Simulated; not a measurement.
# Molecular dynamics, with input and output: C$_{4}$H$_{4}$S

The run: molecular dynamics of C$_{4}$H$_{4}$S. Method and program: RKS revPBE-d4/6-31G*.

The geometry comes from this level: PBE0-D4/def2-TZVP. Figures and captions count atoms from 1; the log counts them from 0 in places.

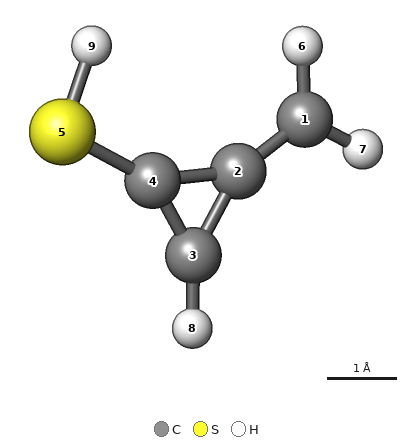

**Figure 1.** The structure as given in the input (ball-and-stick view, seen at a tilt; atoms are numbered from 1 in the order of the input).

### Input
```yaml
crystal:
  periodic: [false, false, false]
  atoms:
    - {symbol: C, position_ang: [0.765456, 0.477372, -1.386285]}
    - {symbol: C, position_ang: [0.354667, -0.182441, -0.312325]}
    - {symbol: C, position_ang: [0.338573, -1.279645, 0.596453]}
    - {symbol: C, position_ang: [-0.477095, -0.271178, 0.853427]}
    - {symbol: S, position_ang: [-1.663188, 0.409711, 1.862574]}
    - {symbol: H, position_ang: [0.355263, 1.448183, -1.631055]}
    - {symbol: H, position_ang: [1.520078, 0.059211, -2.038965]}
    - {symbol: H, position_ang: [0.712865, -2.246756, 0.886579]}
    - {symbol: H, position_ang: [-1.818118, 1.539342, 1.152597]}
basis:
  gaussian: {orbitals: "6-31G*"}
hamiltonian: {xc: {name: revPBE}, dispersion: d4}
md: {timestep: 2 fs, n_steps: 30, ensemble: nve, temperature: 500, initial_velocities: maxwell_boltzmann, seed: 457}
```

Hardware: 2 threads of Arm Neoverse V1, 23 GiB of memory available, shared host.

Command:
```bash
dft run in.yaml --threads 2 --pin off --events-out ev --progress --plain --max-ram 4352MiB
```

### What the program printed
```
Functional definition: revPBE
  name "revPBE"
  cite "Zhang & Yang, Phys. Rev. Lett. 80, 890 (1998) doi:10.1103/PhysRevLett.80.890"
  cite "Perdew, Burke & Ernzerhof, Phys. Rev. Lett. 77, 3865 (1996) doi:10.1103/PhysRevLett.77.3865"
  parameter kappa = 1.245
  parameter beta = 0.06672455060314922
  exchange = pbe_x(kappa = kappa, mu = beta*pi^2/3)
  correlation = pbe_c(beta = beta)
1038 factors; their error is unknown
mean field evaluation 1: about -15033.3407 eV, gradient 5.6e1 eV
mean field evaluation 2: about -14973.7289 eV, gradient 1.2e2 eV
mean field evaluation 4: about -15041.4876 eV, gradient 1.1e1 eV
mean field evaluation 8: about -15041.7859 eV, gradient 2.9e-1 eV
mean field evaluation 16: about -15041.7029 eV, gradient 4.1e-3 eV
mean field -15041.70293110 eV, -552.7723870856 hartree, gradient 1.6e-5 eV, S^2 0.000000; 0 other end points of the search recorded, 0 dependent functions left out
the calculation of the forces begins
reference -15041.70296462 eV, -552.7723883174 hartree; 22, 22 occupied and 65, 65 virtual orbitals, 1038 factors
md step     0: t =     0.00 fs  T =   500.0 K  F+E_penalty+E_count = -15042.34175885 eV  E_kin = 0.452410 eV  conserved = -15041.88934885 eV  (30 SCF iters)
these checks for a lower state are left out or cut short: starts, cluster_reference, orbital_swaps, neighbouring_geometries, increment
1038 factors; their error is unknown
mean field -15041.53733249 eV, -552.7663014486 hartree, gradient 2.7e-5 eV, S^2 0.000000; 0 other end points of the search recorded, 0 dependent functions left out
the calculation of the forces begins
reference -15041.53736606 eV, -552.7663026826 hartree; 22, 22 occupied and 65, 65 virtual orbitals, 1038 factors
md step     1: t =     2.00 fs  T =   377.7 K  F+E_penalty+E_count = -15042.17603238 eV  E_kin = 0.341754 eV  conserved = -15041.83427845 eV  (31 SCF iters, 7 dispersion substeps)
[... from here on the SCF iterations and repeated set-up lines of each step are left out, up to the last step ...]
md step     2: t =     4.00 fs  T =   298.2 K  F+E_penalty+E_count = -15042.12965118 eV  E_kin = 0.269805 eV  conserved = -15041.85984641 eV  (32 SCF iters, 7 dispersion substeps)
md step     3: t =     6.00 fs  T =   211.6 K  F+E_penalty+E_count = -15042.03990555 eV  E_kin = 0.191470 eV  conserved = -15041.84843507 eV  (33 SCF iters, 7 dispersion substeps)
md step     4: t =     8.00 fs  T =   198.6 K  F+E_penalty+E_count = -15042.02260536 eV  E_kin = 0.179691 eV  conserved = -15041.84291400 eV  (33 SCF iters, 7 dispersion substeps)
md step     5: t =    10.00 fs  T =   250.4 K  F+E_penalty+E_count = -15042.09232224 eV  E_kin = 0.226543 eV  conserved = -15041.86577929 eV  (32 SCF iters, 7 dispersion substeps)
md step     6: t =    12.00 fs  T =   281.1 K  F+E_penalty+E_count = -15042.09175550 eV  E_kin = 0.254315 eV  conserved = -15041.83744068 eV  (32 SCF iters, 7 dispersion substeps)
md step     7: t =    14.00 fs  T =   387.2 K  F+E_penalty+E_count = -15042.21924998 eV  E_kin = 0.350324 eV  conserved = -15041.86892569 eV  (32 SCF iters, 7 dispersion substeps)
md step     8: t =    16.00 fs  T =   326.1 K  F+E_penalty+E_count = -15042.13855447 eV  E_kin = 0.295017 eV  conserved = -15041.84353697 eV  (32 SCF iters, 7 dispersion substeps)
md step     9: t =    18.00 fs  T =   349.4 K  F+E_penalty+E_count = -15042.16424037 eV  E_kin = 0.316115 eV  conserved = -15041.84812554 eV  (32 SCF iters, 7 dispersion substeps)
md step    10: t =    20.00 fs  T =   333.0 K  F+E_penalty+E_count = -15042.17477656 eV  E_kin = 0.301292 eV  conserved = -15041.87348489 eV  (32 SCF iters, 7 dispersion substeps)
md step    11: t =    22.00 fs  T =   185.1 K  F+E_penalty+E_count = -15041.99623949 eV  E_kin = 0.167524 eV  conserved = -15041.82871569 eV  (33 SCF iters, 7 dispersion substeps)
md step    12: t =    24.00 fs  T =   208.5 K  F+E_penalty+E_count = -15042.05101203 eV  E_kin = 0.188617 eV  conserved = -15041.86239480 eV  (35 SCF iters, 7 dispersion substeps)
md step    13: t =    26.00 fs  T =   140.0 K  F+E_penalty+E_count = -15041.96920054 eV  E_kin = 0.126705 eV  conserved = -15041.84249539 eV  (34 SCF iters, 7 dispersion substeps)
md step    14: t =    28.00 fs  T =   170.4 K  F+E_penalty+E_count = -15041.99497220 eV  E_kin = 0.154189 eV  conserved = -15041.84078339 eV  (34 SCF iters, 7 dispersion substeps)
md step    15: t =    30.00 fs  T =   253.0 K  F+E_penalty+E_count = -15042.09449909 eV  E_kin = 0.228944 eV  conserved = -15041.86555541 eV  (33 SCF iters, 7 dispersion substeps)
md step    16: t =    32.00 fs  T =   269.7 K  F+E_penalty+E_count = -15042.07969762 eV  E_kin = 0.244006 eV  conserved = -15041.83569116 eV  (33 SCF iters, 7 dispersion substeps)
md step    17: t =    34.00 fs  T =   342.8 K  F+E_penalty+E_count = -15042.17272263 eV  E_kin = 0.310193 eV  conserved = -15041.86253001 eV  (32 SCF iters, 7 dispersion substeps)
md step    18: t =    36.00 fs  T =   277.2 K  F+E_penalty+E_count = -15042.08969141 eV  E_kin = 0.250837 eV  conserved = -15041.83885409 eV  (53 SCF iters, 7 dispersion substeps)
md step    19: t =    38.00 fs  T =   301.4 K  F+E_penalty+E_count = -15042.12463404 eV  E_kin = 0.272750 eV  conserved = -15041.85188392 eV  (32 SCF iters, 7 dispersion substeps)
md step    20: t =    40.00 fs  T =   237.5 K  F+E_penalty+E_count = -15042.07027319 eV  E_kin = 0.214879 eV  conserved = -15041.85539388 eV  (33 SCF iters, 7 dispersion substeps)
md step    21: t =    42.00 fs  T =   208.4 K  F+E_penalty+E_count = -15042.01784127 eV  E_kin = 0.188536 eV  conserved = -15041.82930563 eV  (33 SCF iters, 7 dispersion substeps)
md step    22: t =    44.00 fs  T =   336.8 K  F+E_penalty+E_count = -15042.16811642 eV  E_kin = 0.304727 eV  conserved = -15041.86338916 eV  (33 SCF iters, 7 dispersion substeps)
md step    23: t =    46.00 fs  T =   276.5 K  F+E_penalty+E_count = -15042.08204269 eV  E_kin = 0.250175 eV  conserved = -15041.83186756 eV  (32 SCF iters, 7 dispersion substeps)
md step    24: t =    48.00 fs  T =   341.9 K  F+E_penalty+E_count = -15042.15926943 eV  E_kin = 0.309349 eV  conserved = -15041.84992088 eV  (32 SCF iters, 7 dispersion substeps)
md step    25: t =    50.00 fs  T =   329.6 K  F+E_penalty+E_count = -15042.15244225 eV  E_kin = 0.298251 eV  conserved = -15041.85419174 eV  (32 SCF iters, 7 dispersion substeps)
md step    26: t =    52.00 fs  T =   278.6 K  F+E_penalty+E_count = -15042.08702388 eV  E_kin = 0.252087 eV  conserved = -15041.83493701 eV  (32 SCF iters, 7 dispersion substeps)
md step    27: t =    54.00 fs  T =   320.6 K  F+E_penalty+E_count = -15042.14256474 eV  E_kin = 0.290046 eV  conserved = -15041.85251864 eV  (32 SCF iters, 7 dispersion substeps)
md step    28: t =    56.00 fs  T =   263.0 K  F+E_penalty+E_count = -15042.07028779 eV  E_kin = 0.237924 eV  conserved = -15041.83236426 eV  (32 SCF iters, 7 dispersion substeps)
md step    29: t =    58.00 fs  T =   307.4 K  F+E_penalty+E_count = -15042.12660627 eV  E_kin = 0.278163 eV  conserved = -15041.84844283 eV  (32 SCF iters, 7 dispersion substeps)
these checks for a lower state are left out or cut short: starts, cluster_reference, orbital_swaps, neighbouring_geometries, increment
1038 factors; their error is unknown
mean field evaluation 256: about -15041.4758 eV, gradient 3.9e-3 eV
mean field -15041.47575577 eV, -552.7640385462 hartree, gradient 1.1e-5 eV, S^2 0.000000; 0 other end points of the search recorded, 0 dependent functions left out
the calculation of the forces begins
reference -15041.47578979 eV, -552.7640397965 hartree; 22, 22 occupied and 65, 65 virtual orbitals, 1038 factors
1038 factors; their error is unknown
mean field -15041.47575577 eV, -552.7640385462 hartree, gradient 1.1e-5 eV, S^2 0.000000; 1 other end points of the search recorded, 0 dependent functions left out
the calculation of the forces begins
reference -15041.47578979 eV, -552.7640397965 hartree; 22, 22 occupied and 65, 65 virtual orbitals, 1038 factors
md step    30: t =    60.00 fs  T =   291.3 K  F+E_penalty+E_count = -15042.10951509 eV  E_kin = 0.263583 eV  conserved = -15041.84593161 eV  (54 SCF iters, 7 dispersion substeps)
```

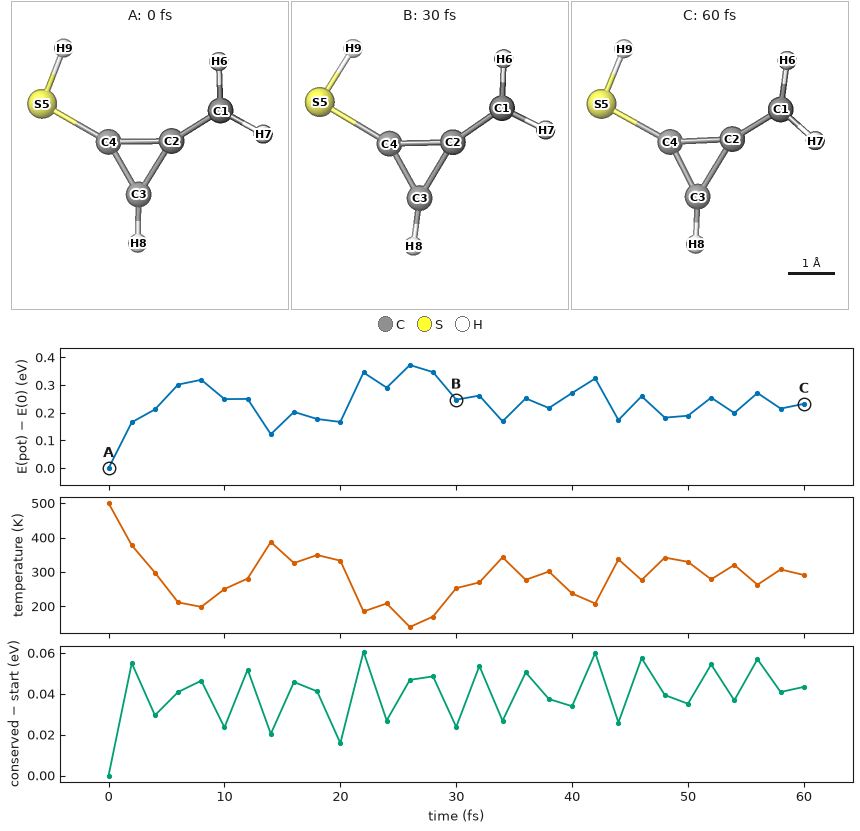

**Figure 2.** Frames of the molecular dynamics (ball-and-stick, seen at a tilt) above the curves, on which the letters mark them. The trajectory kept here has 31 frames over 60 fs. The temperature starts at 500 K, ranges from 140 to 500 K and averages 290 K over the second half. The potential energy ends 0.232 eV above its first value. The conserved quantity stays within 0.061 eV. After an unweighted best fit of the last frame on the first, the root-mean-square displacement is 0.10 Å, and H6 has moved furthest (0.18 Å).

```
Total energy: -15042.10954911 eV, -552.7873300219 hartree
Atom 0 at     0.770401     0.502969    -1.390885 Å, force     0.215948     0.670163    -0.601416 eV/Å
Atom 1 at     0.325259    -0.161956    -0.346078 Å, force    -0.663407    -1.051511     1.781872 eV/Å
Atom 2 at     0.363841    -1.307987     0.633830 Å, force    -0.742653     2.226167    -1.538489 eV/Å
Atom 3 at    -0.513149    -0.311405     0.805135 Å, force    -0.178006     0.039954     0.604288 eV/Å
Atom 4 at    -1.654538     0.420485     1.877927 Å, force    -0.001636    -1.105780     0.930784 eV/Å
Atom 5 at     0.473546     1.486099    -1.784550 Å, force    -0.194556    -0.280356     0.359986 eV/Å
Atom 6 at     1.615131     0.022054    -1.807444 Å, force     1.137253    -0.281989    -1.191796 eV/Å
Atom 7 at     0.751346    -2.227771     0.950158 Å, force     0.705211    -1.351433     0.503915 eV/Å
Atom 8 at    -1.925040     1.444860     1.109757 Å, force    -0.278153     1.134784    -0.849143 eV/Å
Dipole moment:    -0.100263     0.004905     0.150449 e Å
```

### Trajectory as extended XYZ (Å, eV, eV/Å), 11 of the 31 frames kept, from step=0 to step=30
```
9
Properties=species:S:1:pos:R:3:forces:R:3 step=0 time_fs=0.0 energy=-15042.34176 temperature=500.0
C     0.7655    0.4774   -1.3863    0.1600   0.2685  -0.4242
C     0.3547   -0.1824   -0.3123    0.1422   0.1785  -0.3308
C     0.3386   -1.2796    0.5965    0.4888  -1.0745   0.2261
C    -0.4771   -0.2712    0.8534   -0.5472   0.4051   0.3909
S    -1.6632    0.4097    1.8626   -0.4658  -0.0316   0.6381
H     0.3553    1.4482   -1.6311   -0.1275   0.3653  -0.1290
H     1.5201    0.0592   -2.0390    0.2761  -0.1219  -0.2662
H     0.7129   -2.2468    0.8866    0.1509  -0.3688   0.1000
H    -1.8181    1.5393    1.1526   -0.0775   0.3794  -0.2049
9
Properties=species:S:1:pos:R:3:forces:R:3 step=3 time_fs=6.0 energy=-15042.03991 temperature=211.6
C     0.7740    0.4452   -1.3891    0.8728   1.7346  -1.8900
C     0.3523   -0.1835   -0.3099    0.5921  -0.7317  -0.0247
C     0.3568   -1.2877    0.5764   -0.6201  -1.0165   1.1812
C    -0.4901   -0.2504    0.8746    1.6100  -1.7211  -0.9234
S    -1.6641    0.4158    1.8683   -1.1312   1.1778   0.1676
H     0.3319    1.4378   -1.4854   -0.0070   0.3364  -0.3867
H     1.6035    0.2575   -2.1575   -1.1506  -0.4440   1.3510
H     0.7088   -2.3416    0.7865   -0.3942   1.2921  -0.0601
H    -1.9797    1.4975    1.0345    0.2283  -0.6276   0.5852
9
Properties=species:S:1:pos:R:3:forces:R:3 step=6 time_fs=12.0 energy=-15042.09175 temperature=281.1
C     0.7833    0.4641   -1.4202   -2.7915   2.1673   2.3704
C     0.3670   -0.1997   -0.3135    0.8739   0.5052  -1.3575
C     0.3534   -1.3048    0.5824   -0.8399   1.1311   0.1568
C    -0.4644   -0.2719    0.8733    0.1444  -0.3531  -0.3036
S    -1.6748    0.4303    1.8782    0.0431  -0.6270   0.7301
H     0.3206    1.5040   -1.4494    0.6766  -0.9767  -0.4771
H     1.5630    0.2526   -2.0757    1.3939  -0.8306  -1.1625
H     0.6708   -2.2891    0.7295    0.5553  -1.5840   0.5807
H    -2.1038    1.3500    1.0157   -0.0558   0.5678  -0.5375
9
Properties=species:S:1:pos:R:3:forces:R:3 step=9 time_fs=18.0 energy=-15042.16424 temperature=349.4
C     0.7603    0.5154   -1.4184    1.9171  -2.3986  -0.2434
C     0.4027   -0.2062   -0.3470   -0.7190   0.1586   0.9297
C     0.3404   -1.3264    0.5964    1.2141  -1.5749  -0.6710
C    -0.4368   -0.3000    0.8638   -1.3554   1.4874   0.1550
S    -1.6866    0.4411    1.8929    0.2252   0.0599  -1.0225
H     0.4157    1.4963   -1.5751   -0.5280   1.4183  -0.3028
H     1.5993    0.0919   -2.0609   -1.0707   0.6511   0.4490
H     0.6874   -2.3642    0.7989   -0.2151   0.7613   0.0713
H    -2.2007    1.3065    0.9128    0.5318  -0.5631   0.6348
9
Properties=species:S:1:pos:R:3:forces:R:3 step=12 time_fs=24.0 energy=-15042.05101 temperature=208.5
C     0.7611    0.5422   -1.4143    1.0354  -0.5946  -0.9273
C     0.4188   -0.2068   -0.3564   -1.4526   0.2883   1.6417
C     0.3489   -1.3684    0.5921   -0.2416   1.1264  -0.2022
C    -0.4391   -0.2967    0.8561    0.1214  -0.4716  -0.1599
S    -1.6944    0.4498    1.9006    1.2201  -1.1235  -0.0469
H     0.4675    1.5815   -1.7376   -0.0501  -1.0778   0.7790
H     1.4947    0.0158   -2.0613   -0.2012   0.5763  -0.1062
H     0.6976   -2.3659    0.9310   -0.0889   0.5860  -0.3333
H    -2.1834    1.1744    0.9061   -0.3425   0.6905  -0.6450
9
Properties=species:S:1:pos:R:3:forces:R:3 step=15 time_fs=30.0 energy=-15042.09450 temperature=253.0
C     0.7859    0.5374   -1.4207   -0.5918  -0.9852   1.2983
C     0.3982   -0.1970   -0.3272   -0.0322   0.9234  -0.9637
C     0.3501   -1.3742    0.5799   -0.9682   2.4897  -0.1683
C    -0.4428   -0.3022    0.8463   -0.2862  -0.5267   0.5985
S    -1.6913    0.4493    1.9036    0.5591  -0.0378  -1.7620
H     0.4397    1.5332   -1.7173   -0.3096  -0.0724   0.5345
H     1.4128    0.0685   -2.1457    0.8015  -0.4455  -0.5738
H     0.7143   -2.2868    0.9807    0.5029  -0.9937   0.0886
H    -2.2128    1.1794    0.8168    0.3247  -0.3518   0.9480
9
Properties=species:S:1:pos:R:3:forces:R:3 step=18 time_fs=36.0 energy=-15042.08969 temperature=277.2
C     0.8055    0.4993   -1.4040    0.3990  -0.5425  -1.1278
C     0.3751   -0.1658   -0.3196    0.5010  -0.8701  -0.4578
C     0.3360   -1.3353    0.5698    1.2954  -1.5517   0.5583
C    -0.4574   -0.3175    0.8529   -1.2970   1.2317   0.5960
S    -1.6803    0.4455    1.8924    0.9913  -1.0834   0.4410
H     0.3321    1.4637   -1.5498    0.0364   0.4519  -0.3509
H     1.4498    0.0893   -2.2823   -0.9168   0.5202   1.8206
H     0.8005   -2.2927    0.9643   -0.5976   1.0937  -0.6645
H    -2.1945    1.1562    0.9088   -0.4115   0.7502  -0.8149
9
Properties=species:S:1:pos:R:3:forces:R:3 step=21 time_fs=42.0 energy=-15042.01784 temperature=208.4
C     0.8137    0.4654   -1.3942   -2.8860   3.1266   1.5352
C     0.3633   -0.1591   -0.3209   -0.1006  -1.8868   1.2349
C     0.3412   -1.3076    0.5667   -0.2839   0.9718  -0.1500
C    -0.4997   -0.3063    0.8710    0.6571   0.1478  -1.0836
S    -1.6619    0.4343    1.8812   -0.8716   0.7089  -0.3126
H     0.2675    1.4519   -1.4662    0.9140  -0.5418  -0.7154
H     1.4301    0.1275   -2.1433    1.6735  -0.9560  -1.6937
H     0.8231   -2.2122    0.8398    0.3371  -0.9694   0.4031
H    -2.2305    1.2670    0.8878    0.5604  -0.6011   0.7821
9
Properties=species:S:1:pos:R:3:forces:R:3 step=24 time_fs=48.0 energy=-15042.15927 temperature=341.9
C     0.7841    0.4813   -1.3777    1.0703  -1.0577  -0.6723
C     0.3514   -0.1957   -0.2988    0.2343   1.5775  -1.7115
C     0.3498   -1.2781    0.5679   -0.1603  -1.3339   1.2293
C    -0.5278   -0.2898    0.8633    1.2923  -0.9704  -0.9018
S    -1.6504    0.4271    1.8703   -0.5943  -0.4439   1.8563
H     0.3893    1.4469   -1.6159   -0.3079   0.7655  -0.1903
H     1.5674    0.0602   -2.0946   -0.9700   0.4001   1.0130
H     0.8420   -2.2313    0.7843   -0.2209   0.1498   0.2720
H    -2.1481    1.2856    1.0078   -0.3436   0.9130  -0.8948
9
Properties=species:S:1:pos:R:3:forces:R:3 step=27 time_fs=54.0 energy=-15042.14257 temperature=320.6
C     0.7599    0.4979   -1.3731    1.5903  -0.3557  -1.2767
C     0.3434   -0.1967   -0.3146   -0.3530   1.4440  -0.6960
C     0.3534   -1.2773    0.5978    0.6900  -1.9815   0.3856
C    -0.5230   -0.2967    0.8319    0.0142  -0.1741   0.2840
S    -1.6474    0.4201    1.8733   -1.1051   1.1038  -0.2023
H     0.4924    1.4929   -1.7832   -0.3104  -0.5087   0.6892
H     1.6176    0.0064   -1.8988   -0.5461   0.4256   0.0027
H     0.8185   -2.2683    0.8308   -0.4641   0.9133   0.0730
H    -2.0908    1.4420    0.9918    0.4843  -0.8667   0.7405
9
Properties=species:S:1:pos:R:3:forces:R:3 step=30 time_fs=60.0 energy=-15042.10952 temperature=291.3
C     0.7704    0.5030   -1.3909    0.2159   0.6702  -0.6014
C     0.3253   -0.1620   -0.3461   -0.6634  -1.0515   1.7819
C     0.3638   -1.3080    0.6338   -0.7427   2.2262  -1.5385
C    -0.5131   -0.3114    0.8051   -0.1780   0.0400   0.6043
S    -1.6545    0.4205    1.8779   -0.0016  -1.1058   0.9308
H     0.4735    1.4861   -1.7846   -0.1946  -0.2804   0.3600
H     1.6151    0.0221   -1.8074    1.1373  -0.2820  -1.1918
H     0.7513   -2.2278    0.9502    0.7052  -1.3514   0.5039
H    -1.9250    1.4449    1.1098   -0.2782   1.1348  -0.8491
```

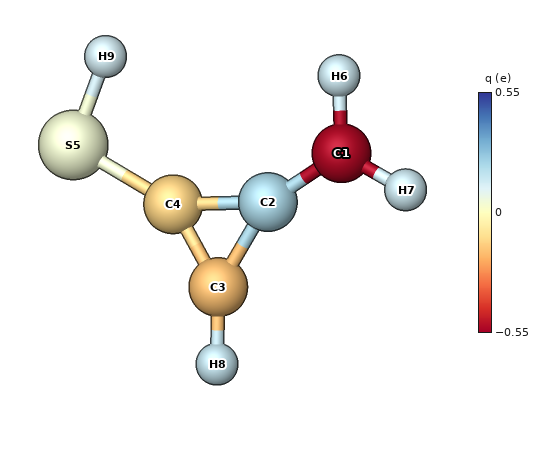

**Figure 3.** Mulliken charges, as the colour of each atom (ball-and-stick view, seen at a tilt; atoms are numbered from 1 in the order of the input). By element: C −0.52 to +0.21, S +0.04 and H +0.13 to +0.16 e.

### Key numbers

```csv
quantity,value
outcome,finished
mean temperature over the second half,290 K
trajectory,"30 steps, 60 fs"
ensemble,nve
temperature in the input,500 K
time step,2 fs
potential energy (last step),−15042.1095 eV
mean-field energy (last step),−15041.4758 eV
dispersion energy (last step),−0.6338 eV
SCF solution under orbital rotations (last step),stable
largest force (length of the vector) (last step),2.806 eV/Å
dipole moment (last step),0.87 D
wall time,45 s (CPU time 87 s)
peak memory,0.16 GiB
```

### Remarks

So short a trajectory is not equilibrated.
